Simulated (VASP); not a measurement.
# SnSe2: structure and properties in VASP, part 3 of 7

What structure and properties does r2SCAN + rVV10 give SnSe2, and how near are they to the measured ones? The start is a cell from a database of measured crystal structures.

VASP 6.6.1, plane waves and PAW; the level of theory is named at each step.

So far. Step 3 (Second relaxation): It ends with a largest force of 0.002 eV/Å and a pressure of 0.02 GPa. The volume moved by under 0.01 %: the run met its threshold at the first step. Step 4 (Single point with fields (r2SCAN + rVV10)): In this run the pressure is 0.02 GPa, small enough to go on. The relaxed cell has a = 3.829, c = 6.221 Å (conventional setting).

## Step 5: Bands along the symmetry lines (r2SCAN + rVV10)

Level of this step: r2SCAN with rVV10; plane waves and PAW (Sn_d, Se) (VASP).

The mesh alone shows little of the dispersion and can miss band extrema, so KPOINTS_OPT adds a path through the symmetry points after the self-consistent cycle.

INCAR reads:

```
SYSTEM = SnSe2
PREC = Accurate
ENCUT = 400
EDIFF = 1E-06
NELM = 100
ISMEAR = 0
SIGMA = 0.05
LREAL = .FALSE.
ALGO = Normal
METAGGA = R2SCAN
LUSE_VDW = .TRUE.
IVDW_NL = 2
BPARAM = 11.95
CPARAM = 0.0093
LASPH = .TRUE.
NBANDS = 26
LORBIT = 11
LWAVE = .FALSE.
LCHARG = .FALSE.
KPAR = 2
```

POSCAR reads:

```
SnSe2
1.0
    3.8293282261      0.0000000000      0.0000000000
   -1.9146641130      3.3162955232      0.0000000000
    0.0000000000      0.0000000000      6.2212929374
Sn Se
1 2
Direct
    0.0000000000      0.0000000000      0.0000000000
    0.3333333333      0.6666666667      0.2535250628
    0.6666666667      0.3333333333      0.7464749372
```

KPOINTS reads:

```
Automatic mesh
0
Gamma
7 7 4
0 0 0
```

KPOINTS_OPT reads:

```
Line mode
16
Line-mode
Reciprocal
  0.00000000   0.00000000   0.00000000 GAMMA
  0.50000000   0.00000000   0.00000000 M

  0.50000000   0.00000000   0.00000000 M
  0.33333333   0.33333333   0.00000000 K

  0.33333333   0.33333333   0.00000000 K
  0.00000000   0.00000000   0.00000000 GAMMA

  0.00000000   0.00000000   0.00000000 GAMMA
  0.00000000   0.00000000   0.50000000 A

  0.00000000   0.00000000   0.50000000 A
  0.50000000   0.00000000   0.50000000 L

  0.50000000   0.00000000   0.50000000 L
  0.33333333   0.33333333   0.50000000 H

  0.33333333   0.33333333   0.50000000 H
  0.00000000   0.00000000   0.50000000 A

  0.50000000   0.00000000   0.50000000 L
  0.50000000   0.00000000   0.00000000 M

  0.33333333   0.33333333   0.00000000 K
  0.33333333   0.33333333   0.50000000 H
```

PAW data sets: Sn_d and Se (PBE family, release 64).

Command:

```sh
mpirun -np 2 vasp_std
```

Log:

```text
[... set-up lines as in an earlier step ...]
 entering main loop
       N       E                     dE             d eps       ncg     rms          rms(c)
Total rVV10 correction in eV:      0.6176621    29.3807389
Total rVV10 correction in eV:      0.6176621    29.3807389
DAV:   1     0.144965030134E+03    0.14497E+03   -0.10136E+04  1544   0.963E+02
DAV:   2    -0.349633904348E+02   -0.17993E+03   -0.16811E+03  1546   0.303E+02
DAV:   3    -0.576828271727E+02   -0.22719E+02   -0.22368E+02  1764   0.916E+01
DAV:   4    -0.584065653240E+02   -0.72374E+00   -0.72279E+00  1740   0.175E+01
DAV:   5    -0.584245611607E+02   -0.17996E-01   -0.17994E-01  2052   0.275E+00    0.580E+00
Total rVV10 correction in eV:      0.6278132    29.3807384
Total rVV10 correction in eV:      0.6278132    29.3807384
DAV:   6    -0.539581012512E+02    0.44665E+01   -0.13072E+00  1758   0.133E+01    0.397E+00
Total rVV10 correction in eV:      0.6402317    29.3807384
Total rVV10 correction in eV:      0.6402317    29.3807384
DAV:   7    -0.539649721275E+02   -0.68709E-02   -0.17860E-01  1746   0.191E+00    0.135E+00
Total rVV10 correction in eV:      0.6448190    29.3807384
Total rVV10 correction in eV:      0.6448190    29.3807384
DAV:   8    -0.539704652674E+02   -0.54931E-02   -0.11416E-02  1734   0.821E-01    0.288E-01
Total rVV10 correction in eV:      0.6464118    29.3807384
Total rVV10 correction in eV:      0.6464118    29.3807384
DAV:   9    -0.539712680062E+02   -0.80274E-03   -0.16444E-03  1750   0.238E-01    0.860E-02
Total rVV10 correction in eV:      0.6466981    29.3807384
Total rVV10 correction in eV:      0.6466981    29.3807384
DAV:  10    -0.539713213420E+02   -0.53336E-04   -0.16795E-04  1832   0.105E-01    0.392E-02
Total rVV10 correction in eV:      0.6469063    29.3807384
Total rVV10 correction in eV:      0.6469063    29.3807384
DAV:  11    -0.539713468899E+02   -0.25548E-04   -0.38296E-05  1700   0.369E-02    0.104E-02
Total rVV10 correction in eV:      0.6470358    29.3807384
Total rVV10 correction in eV:      0.6470358    29.3807384
DAV:  12    -0.539713494362E+02   -0.25463E-05   -0.59121E-06  1706   0.144E-02    0.320E-03
Total rVV10 correction in eV:      0.6470585    29.3807384
Total rVV10 correction in eV:      0.6470585    29.3807384
DAV:  13    -0.539713494477E+02   -0.11455E-07   -0.59761E-07   976   0.399E-03
Total rVV10 correction in eV:      0.6470610    29.3807384
Total rVV10 correction in eV:      0.6470610    29.3807384
Total rVV10 correction in eV:      0.6470621    29.3807384
Total rVV10 correction in eV:      0.6470621    29.3807384
   1 F= -.53971349E+02 E0= -.53971349E+02  d E =-.311546E-22
 Start KPOINTS_OPT (optional k-point list driver)
k-point batch [1-28\144]
       N       E                     dE             ncg
DAV:   1     0.761534043800E+02   -0.14610E+05     1570
DAV:   2    -0.511259169974E+04   -0.51887E+04     1564
DAV:   3    -0.577809197034E+04   -0.66550E+03     1736
DAV:   4    -0.579976131032E+04   -0.21669E+02     1802
DAV:   5    -0.580029906772E+04   -0.53776E+00     1970
DAV:   6    -0.580031780758E+04   -0.18740E-01     1880
DAV:   7    -0.580031856211E+04   -0.75453E-03     2206
DAV:   8    -0.580031856719E+04   -0.50757E-05     1514
DAV:   9    -0.580031856739E+04   -0.20396E-06     1332
[...]
k-point batch [141-144\144]
       N       E                     dE             ncg
DAV:   1     0.183100951539E+05   -0.31918E+04      218
DAV:   2     0.175773324810E+05   -0.73276E+03      240
DAV:   3     0.174867947382E+05   -0.90538E+02      242
DAV:   4     0.174840843932E+05   -0.27103E+01      256
DAV:   5     0.174840128087E+05   -0.71585E-01      302
DAV:   6     0.174840120794E+05   -0.72928E-03      280
DAV:   7     0.174840120514E+05   -0.28059E-04      304
DAV:   8     0.174840120513E+05   -0.11435E-06      224
```

Wall time 2.4 min (2 MPI ranks of Intel Xeon 6975P-C (Granite Rapids), shared host); peak memory 0.63 GiB.

OUTCAR, selected parts (step 5):

```text
   k-points           NKPTS =     28   k-points in BZ     NKDIM =     28   number of bands    NBANDS=     26

   NELECT =      26.0000    total number of electrons

 E-fermi :   3.9135

 k-point     1 :       0.0000    0.0000    0.0000
  band No.  band energies     occupation
    ...
      9       3.0337      2.00000
     10       3.0337      2.00000
     11       3.3100      2.00000
     12       3.3100      2.00000
     13       3.5272      2.00000
     14       5.0070      0.00000
     15       7.1573      0.00000
     16       8.6634      0.00000
     17       8.6635      0.00000
     18      12.2800      0.00000
    ...

  Total        0.0140201      0.0140201      0.0046582      0.0000000      0.0000000     -0.0000000
  in kB        0.2843179      0.2843179      0.0944661      0.0000000      0.0000000     -0.0000000
  external PRESSURE =       0.2210339 kB  Pullay stress =       0.0000000 kB

 POSITION                                       TOTAL-FORCE (eV/Angst)
 -----------------------------------------------------------------------------------
      0.00000      0.00000      0.00000         0.000000      0.000000      0.000000
     -0.00000      2.21086      1.57725        -0.000000      0.000000     -0.002291
      1.91466      1.10543      4.64404        -0.000000      0.000000      0.002291
 -----------------------------------------------------------------------------------
    total drift:                               -0.000000     -0.000000      0.000000

  FREE ENERGIE OF THE ION-ELECTRON SYSTEM (eV)
  ---------------------------------------------------
  free  energy   TOTEN  =       -53.9713494477 eV

  energy  without entropy=      -53.9713494477  energy(sigma->0) =      -53.97134945

[... 13 parts as in an earlier step ...]

[... 3 further parts left out ...]
```

Spin-orbit coupling is off here; with elements this heavy it splits and shifts levels by tenths of an eV or more.

This step gave:

```yaml
bands: 26
fermi_energy: 3.913 eV
pressure: 0.02210 GPa
least_gap_on_mesh_and_path: 0.9209 eV
least_direct_gap_on_mesh_and_path: 1.459 eV
valence_top_at_k: 0.08889, 0.08889, 0
conduction_bottom_at_k: 0.5, 0, 0.3333
```

Electronic bands along the path, in eV, zero at the valence-band top; v1 is the highest filled band, c1 the lowest empty one:

```
    point     v4     v3     v2     v1    c1    c2    c3    c4
        Γ  -0.60  -0.32  -0.32  -0.11  1.37  3.52  5.03  5.03
        M  -2.95  -2.56  -1.26  -0.29  1.38  4.21  5.73  5.78
        K  -3.61  -3.31  -1.58  -1.58  1.47  6.85  6.85  7.57
        Γ  -0.60  -0.32  -0.32  -0.11  1.37  3.52  5.03  5.03
        A  -0.70  -0.70  -0.16  -0.16  2.79  3.46  4.76  4.76
        L  -2.37  -2.01  -0.84  -0.69  0.98  4.58  5.14  6.27
        H  -4.15  -3.70  -0.41  -0.41  2.60  4.99  4.99  6.47
        A  -0.70  -0.70  -0.16  -0.16  2.79  3.46  4.76  4.76
jump to L  -2.37  -2.01  -0.84  -0.69  0.98  4.58  5.14  6.27
        M  -2.95  -2.56  -1.26  -0.29  1.38  4.21  5.73  5.78
jump to K  -3.61  -3.31  -1.58  -1.58  1.47  6.85  6.85  7.57
        H  -4.15  -3.70  -0.41  -0.41  2.60  4.99  4.99  6.47
```

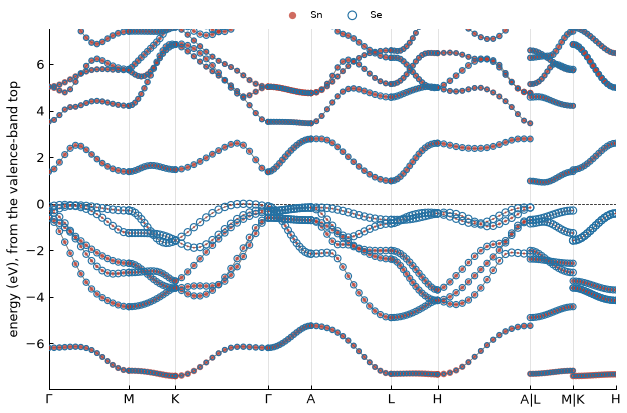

Electronic bands along the path; dots are coloured as in the legend, and their area grows with the weight.

The path lowers the gap by 0.11 eV against the mesh alone, so a band edge lies off the mesh.

## Step 6: Density of states (r2SCAN + rVV10)

Here the states are counted by energy and projected on the atoms. The mesh is finer than in the run before.

INCAR: that of step 5 with these lines changed.

```diff
@@ -5,3 +5,3 @@
 NELM = 100
-ISMEAR = 0
+ISMEAR = -5
 SIGMA = 0.05
@@ -20 +20,2 @@
 KPAR = 2
+NEDOS = 2001
```

POSCAR is that of step 5.

KPOINTS reads:

```
Automatic mesh
0
Gamma
10 10 6
0 0 0
```

Command:

```sh
mpirun -np 2 vasp_std
```

Log:

```text
[... set-up lines as in an earlier step ...]
 entering main loop
       N       E                     dE             d eps       ncg     rms          rms(c)
Total rVV10 correction in eV:      0.6176621    29.3807389
Total rVV10 correction in eV:      0.6176621    29.3807389
DAV:   1     0.146830956208E+03    0.14683E+03   -0.10067E+04  3942   0.972E+02
DAV:   2    -0.346256224557E+02   -0.18146E+03   -0.17041E+03  3948   0.306E+02
DAV:   3    -0.576772553856E+02   -0.23052E+02   -0.22735E+02  4662   0.917E+01
DAV:   4    -0.584098887136E+02   -0.73263E+00   -0.73174E+00  4418   0.176E+01
DAV:   5    -0.584278717710E+02   -0.17983E-01   -0.17981E-01  5332   0.276E+00    0.580E+00
Total rVV10 correction in eV:      0.6277588    29.3807384
Total rVV10 correction in eV:      0.6277588    29.3807384
DAV:   6    -0.539613931868E+02    0.44665E+01   -0.13073E+00  4534   0.133E+01    0.397E+00
Total rVV10 correction in eV:      0.6401350    29.3807384
Total rVV10 correction in eV:      0.6401350    29.3807384
DAV:   7    -0.539681887714E+02   -0.67956E-02   -0.17763E-01  4498   0.190E+00    0.134E+00
Total rVV10 correction in eV:      0.6446873    29.3807384
Total rVV10 correction in eV:      0.6446873    29.3807384
DAV:   8    -0.539736595274E+02   -0.54708E-02   -0.11446E-02  4460   0.820E-01    0.288E-01
Total rVV10 correction in eV:      0.6462759    29.3807384
Total rVV10 correction in eV:      0.6462759    29.3807384
DAV:   9    -0.539744624884E+02   -0.80296E-03   -0.16480E-03  4546   0.238E-01    0.861E-02
Total rVV10 correction in eV:      0.6465605    29.3807384
Total rVV10 correction in eV:      0.6465605    29.3807384
DAV:  10    -0.539745152965E+02   -0.52808E-04   -0.16798E-04  4714   0.105E-01    0.393E-02
Total rVV10 correction in eV:      0.6467696    29.3807384
Total rVV10 correction in eV:      0.6467696    29.3807384
DAV:  11    -0.539745409181E+02   -0.25622E-04   -0.38622E-05  4390   0.371E-02    0.104E-02
Total rVV10 correction in eV:      0.6468978    29.3807384
Total rVV10 correction in eV:      0.6468978    29.3807384
DAV:  12    -0.539745434531E+02   -0.25349E-05   -0.58762E-06  4238   0.144E-02    0.321E-03
Total rVV10 correction in eV:      0.6469213    29.3807384
Total rVV10 correction in eV:      0.6469213    29.3807384
DAV:  13    -0.539745434704E+02   -0.17315E-07   -0.60462E-07  2714   0.402E-03
Total rVV10 correction in eV:      0.6469238    29.3807384
Total rVV10 correction in eV:      0.6469238    29.3807384
Total rVV10 correction in eV:      0.6469248    29.3807384
Total rVV10 correction in eV:      0.6469248    29.3807384
   1 F= -.53974543E+02 E0= -.53974543E+02  d E =0.000000E+00
```

The job ended after 1.7 min (2 MPI ranks; peak memory 0.72 GiB; 3.3 min of CPU time).

Parts of OUTCAR (step 6):

```text
   k-points           NKPTS =     72   k-points in BZ     NKDIM =     72   number of bands    NBANDS=     26

   NELECT =      26.0000    total number of electrons

 E-fermi :   3.6385

 k-point     1 :       0.0000    0.0000    0.0000
  band No.  band energies     occupation
    ...
      9       3.0328      2.00000
     10       3.0328      2.00000
     11       3.3089      2.00000
     12       3.3089      2.00000
     13       3.5262      2.00000
     14       5.0064      0.00000
     15       7.1567      0.00000
     16       8.6631      0.00000
     17       8.6631      0.00000
     18      12.2797      0.00000
    ...

  Total        0.0018639      0.0018639      0.0147600      0.0000000      0.0000000      0.0000000
  in kB        0.0377983      0.0377983      0.2993223      0.0000000      0.0000000      0.0000000
  external PRESSURE =       0.1249729 kB  Pullay stress =       0.0000000 kB

 POSITION                                       TOTAL-FORCE (eV/Angst)
 -----------------------------------------------------------------------------------
      0.00000      0.00000      0.00000         0.000000      0.000000      0.000000
     -0.00000      2.21086      1.57725         0.000000     -0.000000      0.000876
      1.91466      1.10543      4.64404        -0.000000      0.000000     -0.000876
 -----------------------------------------------------------------------------------
    total drift:                               -0.000000     -0.000000      0.000000

  FREE ENERGIE OF THE ION-ELECTRON SYSTEM (eV)
  ---------------------------------------------------
  free  energy   TOTEN  =       -53.9745434704 eV

  energy  without entropy=      -53.9745434704  energy(sigma->0) =      -53.97454347

[... 6 parts as in an earlier step ...]

[... 10 further parts left out ...]
```

Numbers from this step:

| Property | Result |
| --- | --- |
| irreducible k-points | 72 |
| free energy (TOTEN) | -53.9745 eV |
| Fermi energy | 3.639 eV |
| pressure | 0.01250 GPa |
| valence top at k | 0.1, 0.1, 0 |
| least direct gap at k | 0, 0, 0 |
| gap on the k-mesh | 0.9260 eV |
| least direct gap on the k-mesh | 1.480 eV |

The density of states has structure finer than the step of the table below, so its rows give means over 1 eV, whole bins alone (the curve runs from -12.0 to 8.88 eV). Peaks (eV: height): total -0.4: 5.00, 5.0: 3.44, 5.7: 4.47, 7.2: 3.29; Se p -2.5: 1.01, -0.4: 2.79, 2.3: 0.762, 5.7: 0.670; Sn p -2.5: 0.396, 5.0: 0.968, 5.7: 1.35, 7.2: 0.426; Sn s -7.2: 1.39, 2.3: 0.469; Sn d -0.4: 0.185, 7.2: 0.200, 8.6: 0.235.

States under -12.0 eV and over 8.9 eV are left out. The density of states by energy, zero at the valence-band top; means over each step; values in states/eV/cell:

```
energy (eV)  total    Se p     Sn p     Sn s     Sn d     Se s     Se d
         -8      0       0        0        0        0        0        0
         -7   1.24   0.172  0.00192    0.565  0.00365   0.0854  0.00923
         -6  0.730   0.106   9.1e-4    0.270  0.00197    0.122  0.00285
         -5  0.238  0.0686   0.0344   0.0103   6.7e-4   0.0110   6.8e-4
         -4   1.47   0.476    0.237  0.00245   0.0107   0.0258  0.00691
         -3   2.10   0.773    0.317   0.0103   0.0164   0.0312   0.0115
         -2   1.87   0.779    0.237  0.00820   0.0202   0.0246  0.00978
         -1   2.94    1.50    0.113   0.0120   0.0856   0.0192  0.00929
          0   1.42   0.810   0.0145  0.00153   0.0514  0.00447  0.00260
          1  0.271  0.0852  0.00365   0.0645  0.00453  0.00359  0.00525
          2   1.56   0.567   0.0298    0.365   0.0166   0.0170   0.0248
          3  0.174  0.0662  0.00444   0.0417  0.00221  0.00498  0.00202
          4  0.300  0.0278   0.0858  0.00167  0.00113   0.0269   0.0120
          5   2.08   0.279    0.589  0.00906  0.00945    0.103    0.107
          6   3.00   0.501    0.855  0.00518   0.0453   0.0544    0.189
          7   2.21   0.346    0.320  0.00816    0.126   0.0126    0.183
          8  0.655  0.0481   0.0213  0.00228   0.0568  0.00230   0.0715
```

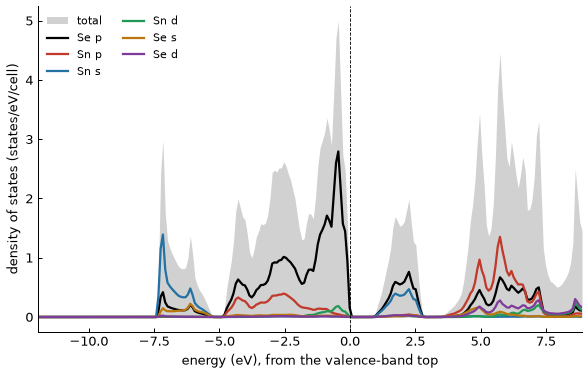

Density of states, plotted against energy.

The gap on this mesh is 0.93 eV. In the top eV of the valence band the largest shares in the PAW spheres are Se p 55 %; in the lowest eV of the conduction band, Se p 34 % and Sn s 23 %. The rest lies in smaller channels or between the spheres.

(Part 3 of 7 ends here.)

[Lines on the potential files, build, host, timing and source positions are cut from VASP's logs without a mark.]

[Logs are printed without paths, hosts, clocks, repeated set-up lines and the standing remarks that a program may print on its own settings, such as how far it seeks lower states.]

[Hosts, paths, dates, database ids (printed as entryN), source tags and the programs' standing remarks are cut or masked in the printed files.]

[A measured line is paired with the nearest computed mode of its activity, which favours agreement.]

[In band tables of VASP the shares of atoms and orbitals are scaled to a sum of 1 inside the atoms' spheres.]
